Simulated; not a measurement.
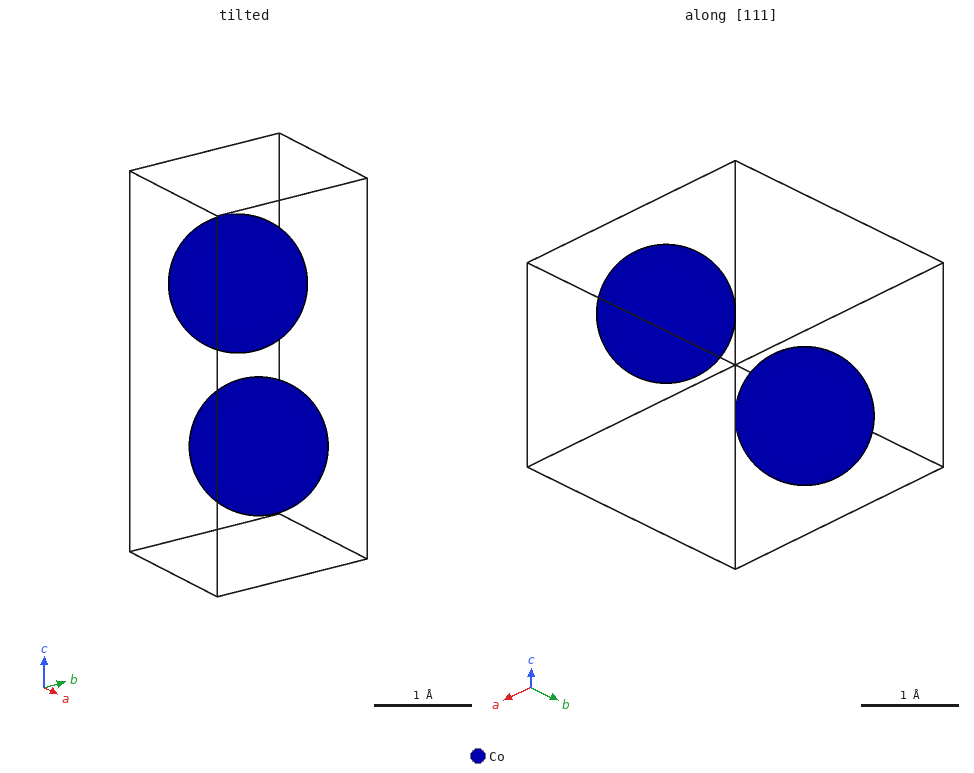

Spheres-only representation of a periodic structure, projected slightly off an axis and along [111]. Lines trace the edges of the conventional unit cell. Cell: a = 2.492 Å, b = 2.492 Å, c = 4.033 Å, α = 90.00°, β = 90.00°, γ = 120.00°.

What structure is drawn here?

The element is cobalt. Space group: P6_3/mmc (No. 194). Lattice: primitive hexagonal. It adopts the structure known as hexagonal close-packed (Mg type). The cell holds two atoms. Each Co atom is coordinated by twelve Co in an anticuboctahedral arrangement at about 2.5 Å.

It goes back to a structure based on an entry of the Materials Project. The picture shows the end point of a geometry optimisation with DFT PBE, scalar-relativistic, plane waves, PAW.

Run time: a run of the PBE cell relaxation behind this (2 atoms in its input) took 31 s of wall time on 4 threads of Arm Neoverse V1, with a peak memory of 0.47 GiB. The host was shared, so the time is rough. The program was a development build.
